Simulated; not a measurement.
# Electron–phonon renormalisation of the gap of GaAs, part 2 of 5

Aim: by how much do lattice vibrations shift the gap of GaAs at 0 K and on heating? The cell was relaxed beforehand at this level; its volume lies 2.7 % under that of the starting entry.

DFT LDA, scalar-relativistic, plane waves, PAW.

So far, gap on the ground-state mesh (eV): step 2 (tight relaxation) 0.487; step 3 (curvature at the band edges) 0.487.

### 4. Zone-centre phonons and dielectric response

The response to fields and displacements at Γ gives ε∞, the Born charges and the optical modes.

Contents of input.yaml:

```yaml
crystal:
  lattice:
    - [0.0, 2.8015756274, 2.8015756274]
    - [2.8015756274, 0.0, 2.8015756274]
    - [2.8015756274, 2.8015756274, 0.0]
  atoms:
    - { symbol: Ga, position: [0.0, 0.0, 0.0] }
    - { symbol: As, position: [0.75, 0.75, 0.75] }
kpoints:
  mp_grid: { grid: [12, 12, 12] }
hamiltonian:
  xc: lda
scf:
  occupations: { method: fixed }
output:
  eigenvalues: true
phonons:
  method: dfpt
  dielectric: true
  rigid_motions: translations
```

Command:

```console
> dft run input.yaml --threads 16 --pin off --max-ram 61440MiB --backend cuda --events-out ev --progress --plain --runs-dir out
```

Numbers of over 12 decimals in the logs are rounded to 6 here.

The log of the run:

```text
[...]
GPU FFT provider: cuFFT
GPU libraries: cuBLAS 13.8.1, cuFFT 12.4.0, cuSOLVER 12.3.2
[...]
Crystal: 2 atoms, lattice volume = 43.978 Å³
Basis set: ecut = 420 eV, 869 PW (Γ), exchange–correlation on 54×54×54 points (8 copies of the dense FFT grid, shifted against one another)
Bands: 18, of which v1, the nominal top of the filled ones, is band 14 counted from 1 (13 counted from 0)
Symmetry: 24 space group operations
k-points: 280 of 1728 (irreducible under 4 space group operations, time reversal used)
[...]
GPU buffer pool allocated for 19683 grid points (all kernels)
[...]
SCF iter   1: F=—  HF=-8481.300288 eV  |F-HF|=—  |Δ(HF+E_count)|=         —  Δρ=5.36e-3  dr2=7.70e-3  ethr=1.77e-3  ⟨swp⟩=4.7  Hψ=22519  notcnv=0  defer=475
[...]
SCF iter   8: F=-8481.297562 eV  HF=-8481.297562 eV  |F-HF|=5.09e-11  |Δ(HF+E_count)|=  5.58e-10  Δρ=2.72e-7  dr2=1.98e-11  ethr=1.00e-12  ⟨swp⟩=7.0  Hψ=29787  notcnv=0
SCF 1 converged in 8 iterations: F = -8481.297562 eV  dr2 = 1.98e-11
[...]
NSCF: frozen V_eff on 1 k-points
[...]
DFPT response loops at Γ: preconditioner auto → none (the input reference at scf.mixing.eps_inf says where Resta's filter doesn't serve); β = 0.50; Broyden in place of MSR1
── the response to a field inside a basis, on 14×14×14 k-points: an SCF that follows is theirs, and a resumed run solves both again ──
[...]
GPU FFT provider: cuFFT
GPU libraries: cuBLAS 13.8.1, cuFFT 12.4.0, cuSOLVER 12.3.2
[...]
Bands: 15, of which v1, the nominal top of the filled ones, is band 14 counted from 1 (13 counted from 0)
k-points: 280
[...]
GPU buffer pool allocated for 19683 grid points (all kernels)
GPU transforms: band sums: pruned to the plane-wave sphere, on 27×27×27
Eigensolver: Dense (280 Hₖ)
SCF iter   1: F=—  HF=-8481.295751 eV  |F-HF|=—  |Δ(HF+E_count)|=         —  Δρ=1.22e-4  dr2=3.12e-6  ethr=1.00e-1
[...]
SCF iter   4: F=-8481.295749 eV  HF=-8481.295749 eV  |F-HF|=8.22e-9  |Δ(HF+E_count)|=   9.85e-8  Δρ=4.43e-6  dr2=5.87e-9  ethr=1.73e-10
SCF 1 converged in 4 iterations: F = -8481.295749 eV  dr2 = 5.87e-9
[...]
WARN: field response: ε∞ stands inside a basis, on 14×14×14 points; the force constants stand on the 12×12×12 k-mesh, whose period is 9.24 times the interband length at k = (0.0000, 0.0000, 0.0000), direct gap 0.487 eV, under 14: take them and everything formed from them as unconverged, and compare with a denser kpoints.mp_grid
SCF converged after 8 iterations
Free energy (F): -8481.297562 eV
[...]
Internal energy: -8481.297562 eV  (E = F + TS)
E sigma→0 (E₀):  -8481.297562 eV
Fermi energy:    8.239656 eV
[...]
--- Band table (eV; the first three rows and the last of 280) ---
  k-point 0: bands = [... 10 lower, -4.7391, 8.2397, 8.2397, 8.2397, 8.7268, 11.9351, 11.9351, 11.9351]
  k-point 1: bands = [... 10 lower, -4.6541, 6.9865, 8.1203, 8.1203, 9.5858, 12.0890, 12.1103, 12.1103]
  k-point 2: bands = [... 10 lower, -4.4066, 5.4511, 7.8415, 7.8415, 9.8356, 12.4995, 12.4995, 12.9000]
  k-point 279: bands = [... 10 lower, -2.0646, 1.4382, 4.5566, 4.7474, 12.8932, 12.9016, 13.6284, 14.2086]
--- Phonons (Γ-DFPT): 2 representative perturbations + reference, on 280 of 1728 k-points (Σ response iterations 10) ---
  k mesh reduced under 4 symmetry operations, with k and −k counted as one. Each operation leaves every solved perturbation unchanged. A smaller set is not considered because the run solves the response to a homogeneous field
  ASR residual: 6.208e-5 → 0.000e0 eV/Å²; symmetrization residual: 3.151e-6 eV/Å²
  ASR residual per site (eV/Å²): 2.50e-5 6.21e-5
  Γ frequencies (cm⁻¹): 0.00 0.00 0.00 268.71 268.71 268.71
  ε∞ (high-frequency dielectric tensor):
       14.001226    -0.000000     0.000000
       -0.000000    14.001226     0.000000
        0.000000     0.000000    14.001226
  ε⁰ (static dielectric tensor: ions relaxed, cell fixed):
       15.824743    -0.000000     0.000000
       -0.000000    15.824743     0.000000
        0.000000     0.000000    15.824743
  ε⁰ − ε∞ (ionic part):
        1.823516     0.000000    -0.000000
        0.000000     1.823516    -0.000000
       -0.000000    -0.000000     1.823516
  softest optical mode at Γ: 268.71 cm⁻¹; the repairs (sum rule, projections) moved no ω² at Γ by more than (0.55 cm⁻¹)²
  Born effective charges Z* (e; rows j = field, columns β = displacement):
    site 0:
         2.06151    0.00000    0.00000
         0.00000    2.06151    0.00000
        -0.00000   -0.00000    2.06151
    site 1:
        -2.06151   -0.00000   -0.00000
        -0.00000   -2.06151   -0.00000
         0.00000    0.00000   -2.06151
  Z* charge neutrality: 1.439e-4 e pre-enforcement
  solved inside a basis spanned on kpoints, on 14×14×14 k-points transformed towards the longest dipole: ε∞ is read to err by 4.0e-2, Z* by 1.6e-2 e (field_mesh: kpoints solves on kpoints); Z* is corrected for what the basis lacks
  optical modes at Γ without the LO–TO term, one row a degenerate level:
      ω (cm⁻¹)  modes    IR ((D/Å)²/amu)
        268.71      3             8.1447
  optical modes at Γ + LO–TO along q̂ = [1.0000, 0.0000, 0.0000]:
      ω (cm⁻¹)  modes    IR ((D/Å)²/amu)
        268.71      2             5.4298
        285.67      1             2.7149
  optical modes at Γ + LO–TO along q̂ = [0.0000, 1.0000, 0.0000]:
      ω (cm⁻¹)  modes    IR ((D/Å)²/amu)
        268.71      2             5.4298
        285.67      1             2.7149
  optical modes at Γ + LO–TO along q̂ = [0.0000, 0.0000, 1.0000]:
      ω (cm⁻¹)  modes    IR ((D/Å)²/amu)
        268.71      2             5.4298
        285.67      1             2.7149
```

The job ended after 13 s (1 × NVIDIA GB200 with 16 threads of Arm Neoverse V2, shared host; peak memory 2.7 GiB).

This step gave:

- Γ frequencies: 0, 0, 0, 268.7, 268.7, 268.7 cm⁻¹ (negative: imaginary), no LO-TO term
- point group: -43m

ε∞:

```
14.00  0.00  0.00
 0.00 14.00  0.00
 0.00  0.00 14.00
```

ε₀ (ions relaxed, fixed cell):

```
15.82  0.00  0.00
 0.00 15.82  0.00
 0.00  0.00 15.82
```

Born charge (rows field, columns displacement) (e), principal values of the symmetric part by kind of site:

| atom | atoms with these values | low | middle | high | mean |
| --- | --- | --- | --- | --- | --- |
| Ga1 | 1 | 2.06 | 2.06 | 2.06 | 2.06 |
| As2 | 1 | -2.06 | -2.06 | -2.06 | -2.06 |

In full for As2:

```
-2.06  0.00  0.00
 0.00 -2.06  0.00
 0.00  0.00 -2.06
```

Transverse modes. Infrared lines, with heights relative to the strongest:

```
position (cm⁻¹)  label  IR intensity ((D/A)^2/amu), degenerate modes summed, relative
            269     T2                                                            100
```

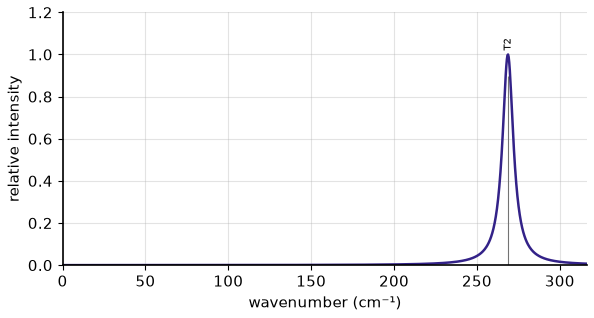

The infrared spectrum, broadened with Lorentzians of width 8 cm⁻¹; bars mark the lines.

No LO-TO term; unit eigenvectors of the mass-weighted matrix. Modes at Γ, with each element's share of the kinetic energy:

| mode | frequency (cm⁻¹) | symmetry | Ga % | As % |
| --- | --- | --- | --- | --- |
| 1 | 0.0 | T2 | 48 | 52 |
| 2 | 0.0 | T2 | 48 | 52 |
| 3 | 0.0 | T2 | 48 | 52 |
| 4 | 268.7 | T2 | 52 | 48 |
| 5 | 268.7 | T2 | 52 | 48 |
| 6 | 268.7 | T2 | 52 | 48 |

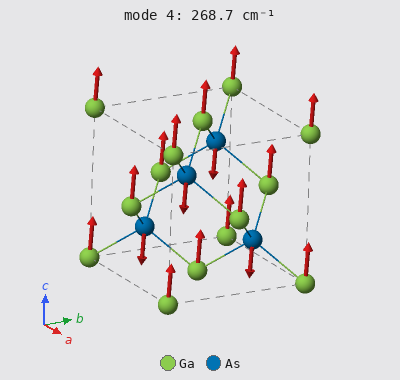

Displacement patterns of mode 4 at Γ; arrows are exaggerated. Bonds to atoms that aren't drawn are left out. Some periodic images of atoms are drawn too.

The ions raise the dielectric constant from 14.0 to 15.8, as means over the axes. At Γ itself the modes leave out the LO-TO term; with it the longitudinal polar modes lie above their transverse partners. The program warns that the force constants are not converged on this k-mesh, which bears on the modes and on the static constant.

### 5. Phonons, q mesh 2×2×2

input.yaml, the sections that differ from step 4:

```yaml
phonons:
  method: dfpt
  qmesh: [2, 2, 2]
  temperatures: { t_max: 1000, t_step: 50 }
  qpath:
    path:
      - [[0.0, 0.0, 0.0], [0.5, 0.0, 0.5], [0.5, 0.25, 0.75], [0.375, 0.375, 0.75], [0.0, 0.0, 0.0], [0.5, 0.5, 0.5], [0.625, 0.25, 0.625], [0.5, 0.25, 0.75], [0.5, 0.5, 0.5], [0.375, 0.375, 0.75]]
      - [[0.625, 0.25, 0.625], [0.5, 0.0, 0.5]]
    npoints: 10
# crystal, kpoints, hamiltonian, scf, output: as in step 4
```

The log of the run:

```text
Warning: phonons: the dynamical matrix that this run interpolates holds no multipole term above the dipole-dipole one, and a site of this crystal is no centre of inversion, so its interpolated transverse optical and acoustic branches and sound speeds can stay off near Gamma, and the density of states and the thermodynamics with them. What a run solves at a wave vector of phonons.qpoints, Gamma apart, where the deck admits one, is free of this, and under fd what a larger phonons.supercell samples
[...]
Crystal: 2 atoms, lattice volume = 43.978 Å³
Basis set: ecut = 420 eV, 869 PW (Γ), exchange–correlation on 54×54×54 points (8 copies of the dense FFT grid, shifted against one another)
Bands: 18, of which v1, the nominal top of the filled ones, is band 14 counted from 1 (13 counted from 0)
Symmetry: 24 space group operations
k-points: 72 of 1728 (time reversal used)
[...]
SCF iter   1: F=—  HF=-8481.300217 eV  |F-HF|=—  |Δ(HF+E_count)|=         —  Δρ=5.42e-3  dr2=7.70e-3  ethr=1.77e-3  ⟨swp⟩=4.6  Hψ=5794  notcnv=0  defer=117
[...]
SCF iter   2: F=—  HF=-8481.297569 eV  |F-HF|=—  |Δ(HF+E_count)|=   2.65e-3  Δρ=2.34e-3  dr2=9.52e-4  ethr=2.75e-5  ⟨swp⟩=3.0  Hψ=2990  notcnv=0  defer=136
[...]
SCF iter   9: F=-8481.297562 eV  HF=-8481.297562 eV  |F-HF|=1.82e-12  |Δ(HF+E_count)|=  1.27e-11  Δρ=3.46e-8  dr2=1.66e-13  ethr=1.00e-12  ⟨swp⟩=5.1  Hψ=5626  notcnv=0
SCF 1 converged in 9 iterations: F = -8481.297562 eV  dr2 = 1.66e-13
[...]
k-points: 280 of 1728 (irreducible under 4 space group operations, time reversal used)
[...]
SCF iter   3: F=-8481.297562 eV  HF=-8481.297562 eV  |F-HF|=3.64e-11  |Δ(HF+E_count)|=  8.37e-11  Δρ=2.52e-7  dr2=1.36e-11  ethr=1.00e-12  ⟨swp⟩=3.0  Hψ=11198  notcnv=0
SCF 2 converged in 3 iterations: F = -8481.297562 eV  dr2 = 1.36e-11
[...]
SCF 1 converged in 4 iterations: F = -8481.295749 eV  dr2 = 5.89e-9
[...]
SCF converged after 9 iterations
[...]
E_band       = -314.994922
  E_kinetic    = 220.941235
  E_local      = -3887.562139  (includes V_loc(G=0)·N_el)
  E_nonlocal   = -238.592403
  E_hartree    = 1958.146634
  E_xc         = -148.330548
  E_vxc        = -138.917127  (∫ρ·V_xc dr)
  E_paw        = -3666.629625  (= ΣΔE_a)
  E_vpaw       = -187.157623  (= ΣTr[D̂ρ^β])
  E_aug_tail   = -0.000107  (compensation charges beyond the density's cutoff)
  E_ewald      = -2723.074319
  E_core_change = 3.803710  (= ΣΔE_core)
  E_smearing   = -0.000000  (= −TS)
  E_closure    = 0.000000  (closes the sum)
  Σ components = -8481.297562   (vs F -8481.297562, Δ=0.00e0)
--- Band table (eV; the first three rows and the last of 72) ---
  k-point 0: bands = [... 10 lower, -4.7391, 8.2397, 8.2397, 8.2397, 8.7268, 11.9351, 11.9351, 11.9351]
  k-point 1: bands = [... 10 lower, -4.6541, 6.9865, 8.1203, 8.1203, 9.5858, 12.0890, 12.1103, 12.1103]
  k-point 2: bands = [... 10 lower, -4.4066, 5.4511, 7.8415, 7.8415, 9.8356, 12.4995, 12.4995, 12.9000]
  k-point 71: bands = [... 10 lower, -2.0646, 1.4382, 4.5566, 4.7474, 12.8932, 12.9016, 13.6284, 14.2086]
--- Phonons (Γ-DFPT): 2 representative perturbations + reference (Σ response iterations 8) ---
  ASR residual: 4.513e-5 → 0.000e0 eV/Å²; symmetrization residual: 3.251e-11 eV/Å²
  ASR residual per site (eV/Å²): 6.12e-7 4.51e-5
  Γ frequencies (cm⁻¹): 0.00 0.00 0.00 268.71 268.71 268.71
  Unit cell's response to a homogeneous field: 3 representative field directions (Σ response iterations 15)
  ε∞ (high-frequency dielectric tensor):
       14.001226    -0.000000    -0.000000
       -0.000000    14.001226     0.000000
       -0.000000     0.000000    14.001226
  ε⁰ (static dielectric tensor): not given — the deck does not say what the cell's rigid motions are, and on a molecule in a box or a wire the rigid rotations would enter the sum over the modes at Γ. For a crystal or a slab, whose only rigid motions are the translations, set phonons.rigid_motions: translations.
  Born effective charges Z* (e; rows j = field, columns β = displacement):
    site 0:
         2.06151   -0.00000   -0.00000
        -0.00000    2.06151    0.00000
        -0.00000    0.00000    2.06151
    site 1:
        -2.06151    0.00000    0.00000
         0.00000   -2.06151   -0.00000
         0.00000   -0.00000   -2.06151
  Z* charge neutrality: 1.438e-4 e pre-enforcement
  solved inside a basis spanned on the 12×12×12 k-mesh, on 14×14×14 k-points transformed towards the longest dipole: ε∞ is read to err by 4.0e-2, Z* by 1.6e-2 e; Z* is corrected for what the basis lacks
  optical modes at Γ without the LO–TO term, one row a degenerate level:
      ω (cm⁻¹)  modes    IR ((D/Å)²/amu)
        268.71      3             8.1447
  optical modes at Γ + LO–TO along q̂ = [1.0000, 0.0000, 0.0000]:
      ω (cm⁻¹)  modes    IR ((D/Å)²/amu)
        268.71      2             5.4298
        285.67      1             2.7149
  optical modes at Γ + LO–TO along q̂ = [0.0000, 1.0000, 0.0000]:
      ω (cm⁻¹)  modes    IR ((D/Å)²/amu)
        268.71      2             5.4298
        285.67      1             2.7149
  optical modes at Γ + LO–TO along q̂ = [0.0000, 0.0000, 1.0000]:
      ω (cm⁻¹)  modes    IR ((D/Å)²/amu)
        268.71      2             5.4298
        285.67      1             2.7149
--- Phonons (arbitrary-q DFPT): 3 irreducible q on the 2×2×2 mesh ---
  q = [0.0000, 0.0000, 0.0000] (star 1, of the zone-centre solve; hermiticity 6.68e-12, symmetrization 3.34e-12): -0.00 -0.00 0.00 268.71 268.71 268.71
  q = [0.0000, 0.0000, -0.5000] (star 4, 2 solved perturbations in 952 linear systems a pass and spin channel, the states on 189 of 1728 k-point pairs; hermiticity 6.60e-12, symmetrization 8.66e-13): 59.42 59.42 205.87 236.68 261.64 261.64
[...]
sum rule: each row above includes the acoustic sum rule's correction from the zone centre's row sums; it moved no ω² by more than (0.40 cm⁻¹)²
  mesh force constants: q→R imaginary residual 4.62e-17; ASR residual 4.513e-5 → 0.000e0 eV/Å²; symmetrization residual 3.553e-15 eV/Å²
  interpolated dispersion: 103 rows × 6 modes
  density of states and harmonic sums: on the 20×20×20 q-mesh, interpolated from the force constants of a 2×2×2 supercell (with the dipole–dipole term)
  largest difference from the sums on the solved wave vectors: F 6.59e-2 eV, S 9.82e-5 and C_V 3.23e-5 eV/K
  zero-point energy: 0.067721 eV/cell   skipped modes (ω ≤ 0): 3   left out of the sums: 6.25e-5 of the cell's modes: C_V's classical limit lies that fraction below 3 k_B per atom; for a crystal, a wire or a layer, F and S can be off by more, and a phonons.interpolated_qmesh denser along its periods is the remedy for the sampling
```

Run time: 12 s. Hardware: 1 × NVIDIA GB200 with 16 threads; peak memory 2.4 GiB; 60 s of CPU time.

Numbers from this step:

| Quantity | Value |
| --- | --- |
| ε static absent | rigid_motions_undeclared |
| lowest frequency on the path | 0 cm⁻¹ |
| zero point energy | 0.06772 eV/cell |
| unstable on mesh | no |
| share of imaginary modes | 0 |
| highest frequency on the path or at a solved wavevector | 285.2 cm⁻¹ |
| mean frequency | 182.1 cm⁻¹ |
| mean sound speed | 2.134 km/s |
| Debye temperature (second moment) | 372 K, from the second moment of the spectrum |
| logarithmic mean frequency | 156 cm⁻¹ |

LO-TO term included. Phonon branches along the path, in cm⁻¹:

| point | branch 1 | branch 2 | branch 3 | branch 4 | branch 5 | branch 6 |
| --- | --- | --- | --- | --- | --- | --- |
| Γ | 0 | 0 | 0 | 269 | 269 | 286 |
| X | 75 | 75 | 221 | 236 | 254 | 254 |
| W | 95 | 115 | 209 | 209 | 258 | 263 |
| K | 72 | 119 | 204 | 221 | 256 | 264 |
| Γ | 0 | 0 | 0 | 269 | 269 | 286 |
| L | 59 | 59 | 206 | 237 | 262 | 262 |
| U | 72 | 119 | 204 | 221 | 256 | 264 |
| W | 95 | 115 | 209 | 209 | 258 | 263 |
| L | 59 | 59 | 206 | 237 | 262 | 262 |
| K | 72 | 119 | 204 | 221 | 256 | 264 |
| jump to U | 72 | 119 | 204 | 221 | 256 | 264 |
| X | 75 | 75 | 221 | 236 | 254 | 254 |

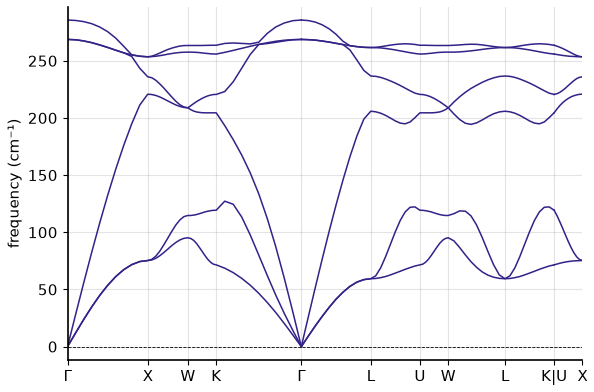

Phonon branches along the path.

The phonon density of states has structure finer than the step of the table below, so its rows give means over 20 cm⁻¹, whole bins alone (the curve runs from 2.5 to 288 cm⁻¹). Peaks (cm⁻¹: height): 62.5: 0.0431, 262.5: 0.241.

Tetrahedra on 20 20 20, mean over bins of 5 cm⁻¹. Table of phonon density of states by wavenumber; means over each step:

| wavenumber (cm⁻¹) | phonon density of states (1/cm⁻¹/cell) |
| --- | --- |
| 20 | 0.00210 |
| 40 | 0.00971 |
| 60 | 0.0340 |
| 80 | 0.0297 |
| 100 | 0.0170 |
| 120 | 0.0135 |
| 140 | 0.00444 |
| 160 | 0.00724 |
| 180 | 0.0139 |
| 200 | 0.0168 |
| 220 | 0.0126 |
| 240 | 0.0202 |
| 260 | 0.108 |

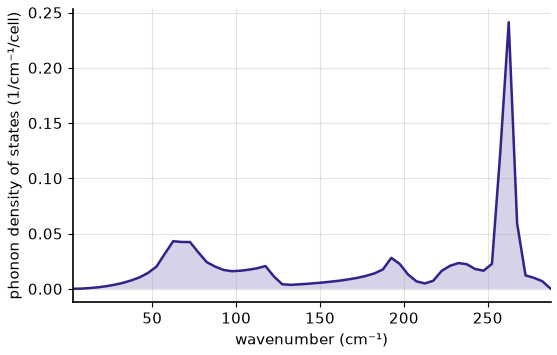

Phonon density of states, plotted against wavenumber.

### 6. Reference at rest, 16 atoms

The undisplaced cell with the same mesh and settings, so that errors cancel in the differences.

System of this step: GaAs. It takes space group F-43m (No. 216, cubic). Conventional cell: a = 5.603 Å, b = 5.603 Å, c = 5.603 Å, α = 90.00°, β = 90.00°, γ = 90.00°. Nearest to Ga lie 4 As at 2.43 Å. Nearest to As lie 4 Ga at 2.43 Å. Farther neighbours are not listed.

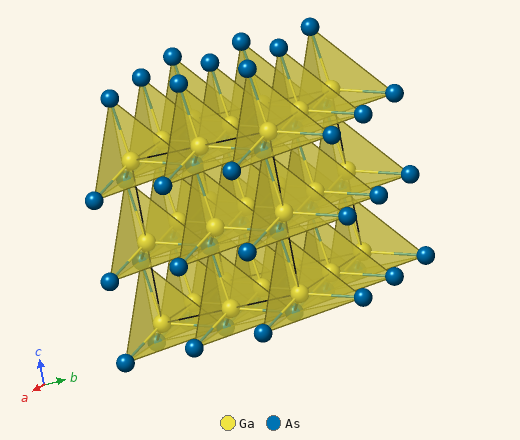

The cell of this step (gallium yellow, arsenic blue). Some periodic images of atoms are drawn too.

Contents of input.yaml:

```yaml
crystal:
  lattice:
    - [0.0, 5.6031512548, 5.6031512548]
    - [5.6031512548, 0.0, 5.6031512548]
    - [5.6031512548, 5.6031512548, 0.0]
  atoms:
    - { symbol: Ga, position: [0.0, 0.0, 0.0] }
    - { symbol: Ga, position: [0.5, 0.0, 0.0] }
    - { symbol: Ga, position: [0.0, 0.5, 0.0] }
    - { symbol: Ga, position: [0.5, 0.5, 0.0] }
    - { symbol: Ga, position: [0.0, 0.0, 0.5] }
    - { symbol: Ga, position: [0.5, 0.0, 0.5] }
    - { symbol: Ga, position: [0.0, 0.5, 0.5] }
    - { symbol: Ga, position: [0.5, 0.5, 0.5] }
    - { symbol: As, position: [0.375, 0.375, 0.375] }
    - { symbol: As, position: [0.875, 0.375, 0.375] }
    - { symbol: As, position: [0.375, 0.875, 0.375] }
    - { symbol: As, position: [0.875, 0.875, 0.375] }
    - { symbol: As, position: [0.375, 0.375, 0.875] }
    - { symbol: As, position: [0.875, 0.375, 0.875] }
    - { symbol: As, position: [0.375, 0.875, 0.875] }
    - { symbol: As, position: [0.875, 0.875, 0.875] }
kpoints:
  mp_grid: { grid: [3, 3, 3] }
hamiltonian:
  xc: lda
scf:
  occupations: { method: gaussian, width: 0.01 }
  n_extra_bands: 8
output:
  stress: true
  eigenvalues: true
  eigenstates: { kpoints: [[0.0, 0.0, 0.0], [0.0, 0.0, 0.0]] }
```

The log of the run:

```text
[...]
GPU FFT provider: cuFFT
GPU libraries: cuBLAS 13.8.1, cuFFT 12.4.0, cuSOLVER 12.3.2
[...]
Crystal: 16 atoms, lattice volume = 351.825 Å³
Basis set: ecut = 420 eV, 6855 PW (Γ)
Bands: 120, of which v1, the nominal top of the filled ones, is band 112 counted from 1 (111 counted from 0)
Symmetry: 192 space group operations
[...]
k-points: 4 of 27 (time reversal used)
[...]
GPU buffer pool allocated for 157464 grid points (all kernels)
[...]
SCF iter   1: F=—  HF=-67850.184041 eV  |F-HF|=—  |Δ(HF+E_count)|=         —  Δρ=4.73e-3  dr2=4.42e-2  ethr=1.77e-3  ⟨swp⟩=6.0  Hψ=1687  notcnv=0
[...]
SCF iter   8: F=-67850.161048 eV  HF=-67850.161048 eV  |F-HF|=9.90e-10  |Δ(HF+E_count)|=   9.01e-9  Δρ=9.00e-7  dr2=2.38e-9  ethr=4.46e-11  ⟨swp⟩=7.8  Hψ=1895  notcnv=0
SCF 1 converged in 8 iterations: F = -67850.161048 eV  dr2 = 2.38e-9
[...]
SCF converged after 8 iterations
Free energy (F): -67850.161048 eV
[...]
Internal energy: -67850.161048 eV  (E = F + TS)
E sigma→0 (E₀):  -67850.161048 eV
Fermi energy:    8.491591 eV
[...]
--- Stress (GPa, compression-positive) ---
       -0.036943       0.000000      -0.000000
        0.000000      -0.036943       0.000000
        0.000000       0.000000      -0.036943
  P = ⅓ Tr σ = -0.0369 GPa (-0.369 kbar)
--- Band table (eV) ---
  k-point 0: bands = [... 108 lower, 7.0635, 8.2502, 8.2502, 8.2502, 8.7328, 9.1672, 9.1672, 9.1672, ... 4 higher]
  k-point 1: bands = [... 108 lower, 7.2852, 7.2852, 7.8512, 7.8512, 9.3898, 9.8405, 9.9688, 9.9688, ... 4 higher]
  k-point 2: bands = [... 108 lower, 6.9998, 6.9998, 7.1893, 7.1893, 9.6836, 10.6734, 10.6734, 10.6734, ... 4 higher]
  k-point 3: bands = [... 108 lower, 6.3041, 6.6138, 6.6138, 7.7015, 10.3791, 10.6820, 10.6820, 10.8206, ... 4 higher]
```

Elapsed: 1.6 s, on 1 × NVIDIA GB200 with 16 threads; peak memory 1.2 GiB.

This step gave:

| Quantity | Value |
| --- | --- |
| free energy | -67850.1610 eV |
| pressure | -0.03694 GPa |
| energy per atom | -4240.6351 eV |

From the run's Fermi level; bands 1 to 112 are filled. Levels at the listed points:

```
k1  k2  k3  band 110 (eV)  band 111 (eV)  band 112 (eV)  band 113 (eV)  band 114 (eV)  band 115 (eV)
 0   0   0        -0.2414        -0.2414        -0.2414         0.2412         0.6756         0.6756
 0   0   0        -0.2414        -0.2414        -0.2414         0.2412         0.6756         0.6756
```

The run ends at a pressure of -0.04 GPa.

(Continued in part 3 of 5.)

[Launcher and loader lines and one remark on files are left out of these logs.]

[Logs are printed without paths, hosts, clocks, repeated set-up lines and the standing remarks that a program may print on its own settings, such as how far it seeks lower states.]

[Hosts, paths, dates, database ids (printed as entryN), source tags and the programs' standing remarks are cut or masked in the printed files.]
